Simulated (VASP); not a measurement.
# CdSe: electron bands, by element

CdSe, cubic, space group F4̄3m (No. 216), a = 6.050 Å. Calculated in VASP with the PBE functional (a plane-wave cutoff of 330 eV and 6 × 6 × 6 k-points). The size of the dots shows how much of each state lies on each element, as shares of the weight projected on atoms.

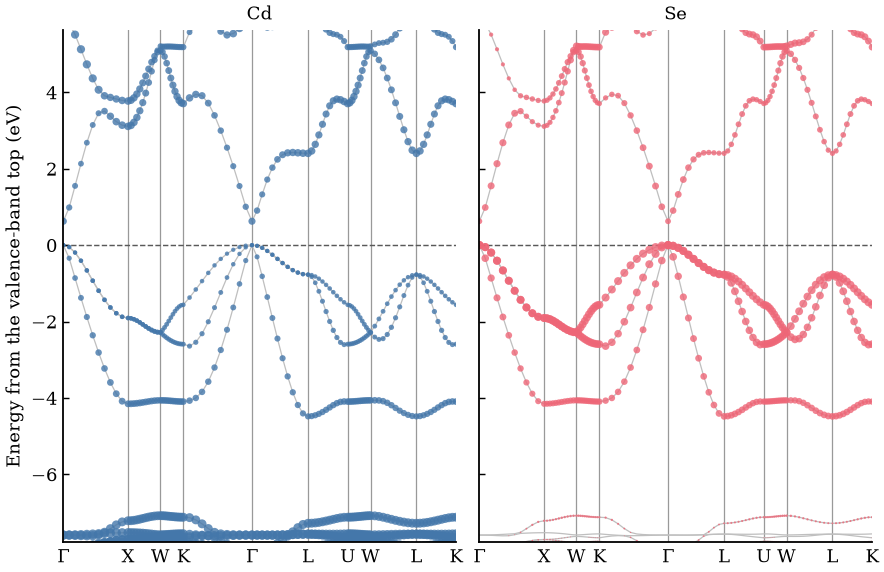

At the valence-band top, at Γ, 79 % of the weight lies on Se and 21 % on Cd. At the conduction-band bottom, at Γ, 60 % of the weight lies on Cd and 40 % on Se. Both band edges lie at Γ on this path. The smallest gap on the path, 0.63 eV, is a vertical one to within 0.01 eV. PBE as a rule gives too small a gap, so the measured one is probably larger. The run leaves out spin–orbit coupling, which splits some of these bands by up to a few tenths of an eV.

Run time: 7 s on 8 MPI ranks of Intel Xeon 6975P-C (Granite Rapids), shared host (VASP, SCF and bands, PBE, CdSe, 2 atoms, k-mesh 6×6×6, cutoff 330 eV).
